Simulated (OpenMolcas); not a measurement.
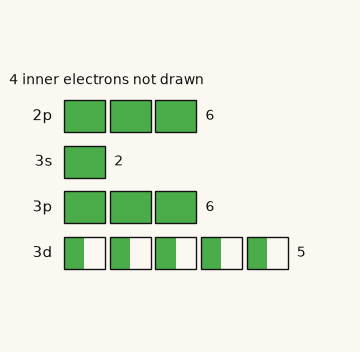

The outer shells of the leading configuration of the lowest level: a box for each of the 2l + 1 orbitals, shaded by the share of the shell that is filled, with the electron count at the right.

**Run report: Fe³⁺, multiconfigurational calculation (part 1 of 2)**

System: Fe³⁺, among 5 point charges of −1.5 e at 2 Å, square pyramid (C4v), axial distortion 1.01, whose field is part of the energies.
Method: state-averaged CASSCF, active space 5 electrons in the shell 3d, basis ANO-RCC-VDZP, DKH2 scalar Hamiltonian, spin-orbit coupling by RASSI with atomic mean-field integrals (OpenMolcas).

## Input
```
&GATEWAY
Coord
1

Fe 0.0 0.0 0.0
Basis=ANO-RCC-VDZP
Group=NoSym
NoMove
AngMom=0.0 0.0 0.0
AMFI
XField
5 Angstrom 0
2.000000 0.000000 0.000000 -1.500000
0.000000 2.000000 0.000000 -1.500000
-2.000000 0.000000 0.000000 -1.500000
0.000000 -2.000000 0.000000 -1.500000
0.000000 0.000000 2.020000 -1.500000
&SEWARD
&RASSCF
FileOrb=start.orb
Symmetry=1
Spin=6
nActEl=5 0 0
Inactive=9
Ras2=5
CIRoot=1 1 1
SDav=1
CIMx=300
Iter=120 100
PrWF=0.3
OrbListing=Nothing
MaxOrb=0
>>> COPY $Project.JobIph JOB001
&RASSCF
FileOrb=start.orb
Symmetry=1
Spin=4
nActEl=5 0 0
Inactive=9
Ras2=5
CIRoot=24 24 1
SDav=24
CIMx=300
Iter=120 100
PrWF=0.3
OrbListing=Nothing
MaxOrb=0
>>> COPY $Project.JobIph JOB002
&RASSCF
FileOrb=start.orb
Symmetry=1
Spin=2
nActEl=5 0 0
Inactive=9
Ras2=5
CIRoot=75 75 1
SDav=75
CIMx=300
Iter=120 100
PrWF=0.3
OrbListing=Nothing
MaxOrb=0
>>> COPY $Project.JobIph JOB003
&RASSI
NrOfJobIphs=3 1 24 75
1
1 2 3 4 5 6 7 8 9 10 11 12 13 14 15 16 17 18 19 20 21 22 23 24
1 2 3 4 5 6 7 8 9 10 11 12 13 14 15 16 17 18 19 20 21 22 23 24 25 26 27
28 29 30 31 32 33 34 35 36 37 38 39 40 41 42 43 44 45 46 47 48 49 50 51
52 53 54 55 56 57 58 59 60 61 62 63 64 65 66 67 68 69 70 71 72 73 74 75
IphNames
JOB001
JOB002
JOB003
EJob
SpinOrbit
DIPRint=1.0
SOCoupling=1000.0
Subsets=2
Property=9
'ANGMOM' 1 'ANGMOM' 2 'ANGMOM' 3 'MLTPL  1' 1 'MLTPL  1' 2 'MLTPL  1' 3
'AMFI' 1 'AMFI' 2 'AMFI' 3
SOProperty=3
'ANGMOM' 1 'ANGMOM' 2 'ANGMOM' 3
```

The file start.orb holds starting orbitals from an earlier step. A driver script formed the levels outside the program, from RASSI's spin-orbit matrix and the active-space energies, averaged over the components of each term or state.

Hardware: 1 thread of Intel Xeon (Granite Rapids), 192 GiB of memory available, shared host.

Run as:
```bash
OMP_NUM_THREADS=1 MOLCAS_MEM=1689 MOLCAS_PROJECT=a pymolcas a.inp > a.log  # once for each step of the input, in one work folder
```

## The program's output (extracts)
```
--- SEWARD ---
Basis set label: FE.ANO-RCC...5S4P2D1F.

      Electronic valence basis set:
      ------------------
      Associated Effective Charge  26.000000 au
      Associated Actual Charge     26.000000 au
      Nuclear Model: Point charge

      Shell  nPrim  nBasis  Cartesian Spherical Contaminant
         s      21       5        X
         p      15       4        X
         d      10       2                 X
         f       6       1                 X
                  Relativistic Douglas-Kroll-Hess integrals:
                    - DKH order of Hamiltonian: 2
                    - DKH order of Properties : 0
                  Atomic mean-field integrals
--- RASSCF ---
Wave function specifications:
      -----------------------------

      Number of closed shell electrons          18
      Number of electrons in active shells       5
      Max number of holes in RAS1 space          0
      Max nr of electrons in RAS3 space          0
      Number of inactive orbitals                9
      Number of active orbitals                  5
      Number of secondary orbitals              20
      Spin quantum number                      2.5
      State symmetry                             1
Orbital specifications:
      -----------------------

      Symmetry species                           1
                                                 a
      Frozen orbitals                            0
      Inactive orbitals                          9
      Active orbitals                            5
      RAS1 orbitals                              0
      RAS2 orbitals                              5
      RAS3 orbitals                              0
      Secondary orbitals                        20
      Deleted orbitals                           0
      Number of basis functions                 34
      Number of CSFs                             1
      Number of root(s) required                 1
      Iter CI   SX   CI       RASSCF       Energy    max ROT     max BLB   max BLB  Level Ln srch  Step   QN
          iter iter root      energy       change     param      element    value   shift minimum  type update
 Nr of preliminary CI iterations:   1
      Total energies have been shifted. Add                -1000.00 au
        1   1    8    1  -275.13634712    0.00E+00  -1.94E-01*  14  27 1  3.93E-01*  0.00   0.00    SX    NO
        2   1    8    1  -275.39208950   -2.56E-01* -6.20E-02    9  22 1  2.82E-01*  0.19   0.00    SX    NO
        3   1    8    1  -275.42041026   -2.83E-02*  4.08E-02    7  20 1 -9.35E-02*  0.02   0.00    SX    NO
        4   1    8    1  -275.42566261   -5.25E-03* -2.54E-02    9  22 1  6.60E-02*  0.12   0.00    SX    NO
        5   1    7    1  -275.42803379   -2.37E-03* -9.32E-03    9  22 1 -3.91E-02*  0.05   0.62    QN   YES
        6   1    7    1  -275.42941979   -1.39E-03* -1.56E-03    7  20 1 -1.57E-03*  0.08   1.03    QN   YES
        7   1    5    1  -275.42942179   -1.99E-06*  7.54E-04   12  16 1  5.69E-04*  0.08   0.68    QN   YES
        8   1    5    1  -275.42942251   -7.27E-07*  3.05E-05    9  22 1  4.27E-05   0.08   0.98    QN   YES
        9   1    4    1  -275.42942252   -2.87E-09   7.31E-06    9  12 1  1.20E-05   0.08   0.95    QN   YES
      Convergence after  9 iterations
       10   1    4    1  -275.42942252   -1.34E-10   7.31E-06    9  12 1  2.41E-06   0.08   0.95    QN   YES
      Natural orbitals and occupation numbers for root  1
      sym 1:   1.000000   1.000000   1.000000   1.000000   1.000000
::    RASSCF root number  1 Total energy:  -1275.42942252
--- RASSCF ---
Wave function specifications:
      -----------------------------

      Number of closed shell electrons          18
      Number of electrons in active shells       5
      Max number of holes in RAS1 space          0
      Max nr of electrons in RAS3 space          0
      Number of inactive orbitals                9
      Number of active orbitals                  5
      Number of secondary orbitals              20
      Spin quantum number                      1.5
      State symmetry                             1
Orbital specifications:
      -----------------------

      Symmetry species                           1
                                                 a
      Frozen orbitals                            0
      Inactive orbitals                          9
      Active orbitals                            5
      RAS1 orbitals                              0
      RAS2 orbitals                              5
      RAS3 orbitals                              0
      Secondary orbitals                        20
      Deleted orbitals                           0
      Number of basis functions                 34
      Number of CSFs                            24
      Number of root(s) required                24
      Iter CI   SX   CI       RASSCF       Energy    max ROT     max BLB   max BLB  Level Ln srch  Step   QN
          iter iter root      energy       change     param      element    value   shift minimum  type update
 Nr of preliminary CI iterations:   1
      Total energies have been shifted. Add                -1000.00 au
        1   1    7    0  -275.21305735    0.00E+00   1.73E-02   14  27 1 -2.40E-02*  0.07   0.00    SX    NO
        2   1    7    0  -275.21423627   -1.18E-03* -7.75E-03    7  22 1 -2.51E-02*  0.04   0.00    SX    NO
        3   1    7    0  -275.21445930   -2.23E-04* -5.68E-03    7  22 1  1.28E-02*  0.06   0.00    SX    NO
        4   1    7    0  -275.21455401   -9.47E-05* -3.65E-03    7  22 1 -8.90E-03*  0.04   0.00    SX    NO
        5   1    7    0  -275.21459357   -3.96E-05* -1.45E-03    7  22 1  5.79E-03*  0.05   0.60    LS   YES
        6   1    5    0  -275.21462542   -3.19E-05*  1.85E-04   12  16 1 -8.58E-05   0.05   1.01    QN   YES
        7   1    5    0  -275.21462544   -1.66E-08*  6.60E-05   12  16 1  4.74E-05   0.05   0.69    QN   YES
        8   1    3    0  -275.21462544   -5.20E-09   5.93E-07    7  22 1 -3.11E-06   0.05   1.01    QN   YES
      Convergence after  8 iterations
        9   1    3    0  -275.21462544   -1.02E-11   5.93E-07    7  22 1 -3.08E-07   0.05   1.01    QN   YES
      Natural orbitals and occupation numbers for root  1
      sym 1:   1.018029   0.995598   0.986596   1.441081   0.558696
      Natural orbitals and occupation numbers for root  2
      sym 1:   1.018029   1.441081   0.986596   0.995598   0.558696
      Natural orbitals and occupation numbers for root  3
      sym 1:   1.000000   1.000000   1.203354   1.000000   0.796646
::    RASSCF root number  1 Total energy:  -1275.26412974
::    RASSCF root number  2 Total energy:  -1275.26412974
::    RASSCF root number  3 Total energy:  -1275.26240535
::    RASSCF root number  4 Total energy:  -1275.26215598
::    RASSCF root number  5 Total energy:  -1275.26140352
::    RASSCF root number  6 Total energy:  -1275.26140352
::    RASSCF root number  7 Total energy:  -1275.26117929
::    RASSCF root number  8 Total energy:  -1275.26066576
::    RASSCF root number  9 Total energy:  -1275.25852646
::    RASSCF root number 10 Total energy:  -1275.23933080
::    RASSCF root number 11 Total energy:  -1275.23933080
::    RASSCF root number 12 Total energy:  -1275.22903353
::    RASSCF root number 13 Total energy:  -1275.22370155
::    RASSCF root number 14 Total energy:  -1275.22163894
::    RASSCF root number 15 Total energy:  -1275.21751869
::    RASSCF root number 16 Total energy:  -1275.21478781
::    RASSCF root number 17 Total energy:  -1275.21478781
::    RASSCF root number 18 Total energy:  -1275.14619589
::    RASSCF root number 19 Total energy:  -1275.14481532
::    RASSCF root number 20 Total energy:  -1275.14481532
::    RASSCF root number 21 Total energy:  -1275.14418782
::    RASSCF root number 22 Total energy:  -1275.13890640
::    RASSCF root number 23 Total energy:  -1275.13890640
::    RASSCF root number 24 Total energy:  -1275.13705419
--- RASSCF ---
Wave function specifications:
      -----------------------------

      Number of closed shell electrons          18
      Number of electrons in active shells       5
      Max number of holes in RAS1 space          0
      Max nr of electrons in RAS3 space          0
      Number of inactive orbitals                9
      Number of active orbitals                  5
      Number of secondary orbitals              20
      Spin quantum number                      0.5
      State symmetry                             1
Orbital specifications:
      -----------------------

      Symmetry species                           1
                                                 a
      Frozen orbitals                            0
      Inactive orbitals                          9
      Active orbitals                            5
      RAS1 orbitals                              0
      RAS2 orbitals                              5
      RAS3 orbitals                              0
      Secondary orbitals                        20
      Deleted orbitals                           0
      Number of basis functions                 34
      Number of CSFs                            75
      Number of root(s) required                75
      Iter CI   SX   CI       RASSCF       Energy    max ROT     max BLB   max BLB  Level Ln srch  Step   QN
          iter iter root      energy       change     param      element    value   shift minimum  type update
 Nr of preliminary CI iterations:   1
      Total energies have been shifted. Add                -1000.00 au
        1   1    7    0  -275.08669298    0.00E+00  -9.92E-03   14  27 1 -1.44E-02*  0.04   0.00    SX    NO
        2   1    7    0  -275.08711068   -4.18E-04* -4.74E-03    7  22 1 -1.55E-02*  0.03   0.00    SX    NO
        3   1    7    0  -275.08719557   -8.49E-05* -3.51E-03    7  22 1  8.30E-03*  0.04   0.00    SX    NO
        4   1    7    0  -275.08723335   -3.78E-05* -2.32E-03    7  22 1 -5.90E-03*  0.03   0.00    SX    NO
        5   1    7    0  -275.08725014   -1.68E-05* -9.36E-04    7  22 1  3.94E-03*  0.04   0.59    LS   YES
        6   1    5    0  -275.08726461   -1.45E-05* -6.03E-05   12  16 1 -2.74E-05   0.03   1.01    QN   YES
        7   1    4    0  -275.08726461   -2.89E-09   2.05E-05   12  16 1  1.38E-05   0.03   0.75    QN   YES
      Convergence after  7 iterations
        8   1    4    0  -275.08726461   -5.31E-10   2.05E-05    7  22 1 -1.27E-06   0.03   0.75    QN   YES
      Natural orbitals and occupation numbers for root  1
      sym 1:   0.588535   1.315312   1.072400   1.315312   0.708442
      Natural orbitals and occupation numbers for root  2
      sym 1:   0.579210   1.119436   1.156388   1.258718   0.886248
      Natural orbitals and occupation numbers for root  3
      sym 1:   1.258718   0.886248   1.156388   1.119436   0.579210
::    RASSCF root number  1 Total energy:  -1275.19254665
::    RASSCF root number  2 Total energy:  -1275.19184376
::    RASSCF root number  3 Total energy:  -1275.19184376
::    RASSCF root number  4 Total energy:  -1275.19068193
::    RASSCF root number  5 Total energy:  -1275.19028169
::    RASSCF root number  6 Total energy:  -1275.19001820
::    RASSCF root number  7 Total energy:  -1275.18993035
::    RASSCF root number  8 Total energy:  -1275.18993035
::    RASSCF root number  9 Total energy:  -1275.18919316
::    RASSCF root number 10 Total energy:  -1275.18895959
::    RASSCF root number 11 Total energy:  -1275.18885375
::    RASSCF root number 12 Total energy:  -1275.18885375
::    RASSCF root number 13 Total energy:  -1275.18873504
::    RASSCF root number 14 Total energy:  -1275.16622979
::    RASSCF root number 15 Total energy:  -1275.16181939
::    RASSCF root number 16 Total energy:  -1275.16181939
::    RASSCF root number 17 Total energy:  -1275.15818310
::    RASSCF root number 18 Total energy:  -1275.15811603
::    RASSCF root number 19 Total energy:  -1275.15368289
::    RASSCF root number 20 Total energy:  -1275.15277667
::    RASSCF root number 21 Total energy:  -1275.15277667
::    RASSCF root number 22 Total energy:  -1275.15175351
::    RASSCF root number 23 Total energy:  -1275.15175351
::    RASSCF root number 24 Total energy:  -1275.14873285
::    RASSCF root number 25 Total energy:  -1275.14343365
::    RASSCF root number 26 Total energy:  -1275.14150608
::    RASSCF root number 27 Total energy:  -1275.14150608
::    RASSCF root number 28 Total energy:  -1275.14095027
::    RASSCF root number 29 Total energy:  -1275.14070042
::    RASSCF root number 30 Total energy:  -1275.13977757
```

(Continued in part 2.) Outcome of the run: converged.

Cost: the OpenMolcas run behind this took 19 s of wall time on one thread of Intel Xeon 6975P-C (Granite Rapids). The machine was shared with other jobs, which can slow a run.
